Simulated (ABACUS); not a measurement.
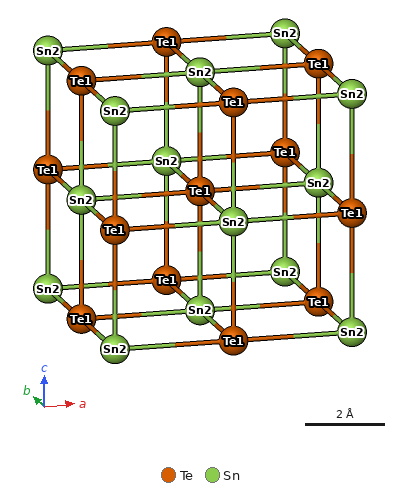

**Figure 1.** The input geometry (ball-and-stick view of the cell 4 times as large as that of the calculation, set on its symmetry axes, seen slightly off an axis; atoms are numbered from 1 in the order of the input). Near neighbours in the crystal (not all of them lie inside the picture): Te has 6 Sn at 3.15 Å; Sn has 6 Te at 3.15 Å.

# Run report: SnTe, band-structure run (part 1 of 2)

System: SnTe (2 atoms in the cell).
Method: Kohn-Sham DFT of a periodic cell, LDA, PseudoDojo NC SR 0.4.1 LDA standard, no spin polarisation (ABACUS 3.10.1).

The structure derives from an entry of the Crystallography Open Database. It belongs to a series of runs on one base structure; here: bands on the converged density.

## Input file
```
INPUT_PARAMETERS
suffix              SnTe
calculation         nscf
basis_type          pw
pseudo_dir          ./
symmetry            -1
dft_functional      pz
ecutwfc             83.0
pseudo_rcut         10
nspin               1
nbands              25
ks_solver           dav
smearing_method     fd
smearing_sigma      0.00367493
scf_thr             1e-08
scf_nmax            100
mixing_type         broyden
mixing_beta         0.7
init_chg            file
pw_diag_thr         1e-07
out_band            1
kpar                4
```

## File STRU
```
ATOMIC_SPECIES
Te 127.6000 Te.upf
Sn 118.7100 Sn.upf

LATTICE_CONSTANT
8.4205719959

LATTICE_VECTORS
0.0000000000 0.7071067812 0.7071067812
0.7071067812 0.0000000000 0.7071067812
0.7071067812 0.7071067812 0.0000000000

ATOMIC_POSITIONS
Cartesian

Te
0.0
1
0.7071067812 0.7071067812 0.7071067812 1 1 1

Sn
0.0
1
0.0000000000 0.0000000000 0.0000000000 1 1 1
```

## File KPT
```
K_POINTS
12
Line
0.00000000 0.00000000 0.00000000 10 // G
0.50000000 0.00000000 0.50000000 10 // X
0.50000000 0.25000000 0.75000000 10 // W
0.37500000 0.37500000 0.75000000 10 // K
0.00000000 0.00000000 0.00000000 10 // G
0.50000000 0.50000000 0.50000000 10 // L
0.62500000 0.25000000 0.62500000 10 // U
0.50000000 0.25000000 0.75000000 10 // W
0.50000000 0.50000000 0.50000000 10 // L
0.37500000 0.37500000 0.75000000 1 // K
0.62500000 0.25000000 0.62500000 10 // U
0.50000000 0.00000000 0.50000000 1 // X
```

Hardware: 4 threads of Intel Xeon (Emerald Rapids), 16 GiB of memory available, shared host.

Command:
```bash
OMP_NUM_THREADS=1 mpirun -np 4 abacus > log
```

## Output
```
ABACUS v3.10.1

               Atomic-orbital Based Ab-initio Computation at UStc

 ------------------------------------------------------------------------------------

 READING GENERAL INFORMATION
                           global_out_dir = OUT.SnTe/
                           global_in_card = INPUT
                               pseudo_dir = ./
                              orbital_dir =
                                    DSIZE = 4
                                    GSIZE = 1

 READING UNITCELL INFORMATION
                                    ntype = 2
                  lattice constant (Bohr) = 8.42057
              lattice constant (Angstrom) = 4.45597

 READING ATOM TYPE 1
                               atom label = Te
                      L=0, number of zeta = 1
                      L=1, number of zeta = 1
                      L=2, number of zeta = 1
             number of atom for this type = 1

 READING ATOM TYPE 2
                               atom label = Sn
                      L=0, number of zeta = 1
                      L=1, number of zeta = 1
                      L=2, number of zeta = 1
             number of atom for this type = 1

                        TOTAL ATOM NUMBER = 2
CARTESIAN COORDINATES ( UNIT =       8.420571995900 Bohr ).
    atom                   x                   y                   z     mag                  vx                  vy                  vz
tauc_Te1            0.7071067812        0.7071067812        0.7071067812  0.0000        0.0000000000        0.0000000000        0.0000000000
tauc_Sn1            0.0000000000        0.0000000000        0.0000000000  0.0000        0.0000000000        0.0000000000        0.0000000000

                          Volume (Bohr^3) = 422.192
                             Volume (A^3) = 62.5623

 Lattice vectors: (Cartesian coordinate: in unit of a_0)
                   +0           +0.707107           +0.707107
            +0.707107                  +0           +0.707107
            +0.707107           +0.707107                  +0
 Reciprocal vectors: (Cartesian coordinate: in unit of 2 pi/a_0)
            -0.707107           +0.707107           +0.707107
            +0.707107           -0.707107           +0.707107
            +0.707107           +0.707107           -0.707107
 The esolver type has been set to : ksdft_pw

                PAO radial cut off (Bohr) = 10

 Read in pseudopotential file is Te.upf
                     pseudopotential type = NC
          exchange-correlation functional = SLAPWNOGXNOGC
                 nonlocal core correction = 1
                        valence electrons = 16
                                     lmax = 2
                           number of zeta = 3
                     number of projectors = 6
                           L of projector = 0
                           L of projector = 0
                           L of projector = 1
                           L of projector = 1
                           L of projector = 2
                           L of projector = 2
 XC functional updated to : pz
          exchange-correlation functional = PZ
                PAO radial cut off (Bohr) = 10

 Read in pseudopotential file is Sn.upf
                     pseudopotential type = NC
          exchange-correlation functional = SLAPWNOGXNOGC
                 nonlocal core correction = 1
                        valence electrons = 14
                                     lmax = 2
                           number of zeta = 3
                     number of projectors = 6
                           L of projector = 0
                           L of projector = 0
                           L of projector = 1
                           L of projector = 1
                           L of projector = 2
                           L of projector = 2
 XC functional updated to : pz
          exchange-correlation functional = PZ
     initial pseudo atomic orbital number = 18

 SETUP THE ELECTRONS NUMBER
            electron number of element Te = 16
      total electron number of element Te = 16
            electron number of element Sn = 14
      total electron number of element Sn = 14
            AUTOSET number of electrons:  = 30
                           occupied bands = 15
                                   NBANDS = 25
                                   NLOCAL = 18

%%%%%%%%%%%%%%%%%%%%%%%%%%%%%%%%%%%%%%%%%%%%%%%%%%%%%%%%%%%%%%%%%%%%%%%%%%%%%%%%%%%%%%%%%%%%%%%%%%%%%%%%%%
 Warning: the number of valence electrons in pseudopotential > 6 for Te: [Kr] 4d10 5s2 5p4
 Warning: the number of valence electrons in pseudopotential > 4 for Sn: [Kr] 4d10 5s2 5p2
 Pseudopotentials with additional electrons can yield (more) accurate outcomes, but may be less efficient.
 If you're confident that your chosen pseudopotential is appropriate, you can safely ignore this warning.
%%%%%%%%%%%%%%%%%%%%%%%%%%%%%%%%%%%%%%%%%%%%%%%%%%%%%%%%%%%%%%%%%%%%%%%%%%%%%%%%%%%%%%%%%%%%%%%%%%%%%%%%%%

 SETUP THE PLANE WAVE BASIS
 energy cutoff for charge/potential (unit:Ry) = 332
            fft grid for charge/potential = [ 50, 50, 50 ]
                        fft grid division = [ 1, 1, 1 ]
        big fft grid for charge/potential = [ 50, 50, 50 ]
                                     nbxx = 125000
                                     nrxx = 125000

 SETUP PLANE WAVES FOR CHARGE/POTENTIAL
                    number of plane waves = 43215
                         number of sticks = 1627

 PARALLEL PW FOR CHARGE/POTENTIAL
     PROC   COLUMNS(POT)             PW
        1           1627          43215
 --------------- sum -------------------
        1           1627          43215
                            number of |g| = 400
                                  max |g| = 596
                                  min |g| = 0

----------- Double Check Mixing Parameters Begin ------------
mixing_type: broyden
mixing_beta: 0.7
mixing_gg0: 1
mixing_gg0_min: 0.1
mixing_ndim: 8
----------- Double Check Mixing Parameters End ------------

 SETUP K-POINTS
                                    nspin = 1
                                   nkstot = 102
K-POINTS DIRECT COORDINATES
 KPOINTS    DIRECT_X    DIRECT_Y    DIRECT_Z  WEIGHT
       1  0.00000000  0.00000000  0.00000000  1.0000
       2  0.05000000  0.00000000  0.05000000  1.0000
       3  0.10000000  0.00000000  0.10000000  1.0000
       4  0.15000000  0.00000000  0.15000000  1.0000
       5  0.20000000  0.00000000  0.20000000  1.0000
       6  0.25000000  0.00000000  0.25000000  1.0000
       7  0.30000000  0.00000000  0.30000000  1.0000
       8  0.35000000  0.00000000  0.35000000  1.0000
       9  0.40000000  0.00000000  0.40000000  1.0000
      10  0.45000000  0.00000000  0.45000000  1.0000
      11  0.50000000  0.00000000  0.50000000  1.0000
      12  0.50000000  0.02500000  0.52500000  1.0000
      13  0.50000000  0.05000000  0.55000000  1.0000
      14  0.50000000  0.07500000  0.57500000  1.0000
      15  0.50000000  0.10000000  0.60000000  1.0000
      16  0.50000000  0.12500000  0.62500000  1.0000
      17  0.50000000  0.15000000  0.65000000  1.0000
      18  0.50000000  0.17500000  0.67500000  1.0000
      19  0.50000000  0.20000000  0.70000000  1.0000
      20  0.50000000  0.22500000  0.72500000  1.0000
      21  0.50000000  0.25000000  0.75000000  1.0000
      22  0.48750000  0.26250000  0.75000000  1.0000
      23  0.47500000  0.27500000  0.75000000  1.0000
      24  0.46250000  0.28750000  0.75000000  1.0000
      25  0.45000000  0.30000000  0.75000000  1.0000
      26  0.43750000  0.31250000  0.75000000  1.0000
      27  0.42500000  0.32500000  0.75000000  1.0000
      28  0.41250000  0.33750000  0.75000000  1.0000
      29  0.40000000  0.35000000  0.75000000  1.0000
      30  0.38750000  0.36250000  0.75000000  1.0000
[... 72 further k points ...]

           k-point number in this process = 26
       minimum distributed K point number = 25

[... K-POINTS CARTESIAN COORDINATES: 26 rows ...]

[... K-POINTS DIRECT COORDINATES: 26 rows ...]

 SETUP PLANE WAVES FOR WAVE FUNCTIONS
     energy cutoff for wavefunc (unit:Ry) = 83
              fft grid for wave functions = [ 50, 50, 50 ]
                    number of plane waves = 6423
                         number of sticks = 451

 PARALLEL PW FOR WAVE FUNCTIONS
     PROC   COLUMNS(POT)             PW
        1            451           6423
 --------------- sum -------------------
        1            451           6423

 SETUP NONLOCAL PSEUDOPOTENTIALS IN PLANE WAVE BASIS
 Te non-local projectors:
 projector 1 L=0
 projector 2 L=0
 projector 3 L=1
 projector 4 L=1
 projector 5 L=2
 projector 6 L=2
 Sn non-local projectors:
 projector 1 L=0
 projector 2 L=0
 projector 3 L=1
 projector 4 L=1
 projector 5 L=2
 projector 6 L=2
      TOTAL NUMBER OF NONLOCAL PROJECTORS = 36

 Init Non-Local PseudoPotential table :
 Init Non-Local-Pseudopotential done.

                                     npwx = 5434

 Make real space PAO into reciprocal space.
       max mesh points in Pseudopotential = 1001
     dq(describe PAO in reciprocal space) = 0.01
                                    max q = 1098

 number of pseudo atomic orbitals for Te is 3
WARNING: norm of atomic wavefunction # 3 of atomic type Te is 0.999978, renormalized

 number of pseudo atomic orbitals for Sn is 3
WARNING: norm of atomic wavefunction # 2 of atomic type Sn is 0.999999, renormalized
WARNING: norm of atomic wavefunction # 3 of atomic type Sn is 0.999694, renormalized

 -------------------------------------------
 NONSELF-CONSISTENT
 -------------------------------------------
                                 init_chg = file
 try to read charge from file
 Read in the charge density: OUT.SnTe//SnTe-CHARGE-DENSITY.restart

 PW ALGORITHM --------------- ION=   1  ELEC=   1--------------------------------

 k(1/102) Iter steps (avg)=8 threshold=1e-07
```

Hardware: the ABACUS run behind this (2 atoms in its input, one SCF iteration), on 4 MPI ranks of Intel Xeon Platinum 8559C (Emerald Rapids). The machine was shared with other jobs.
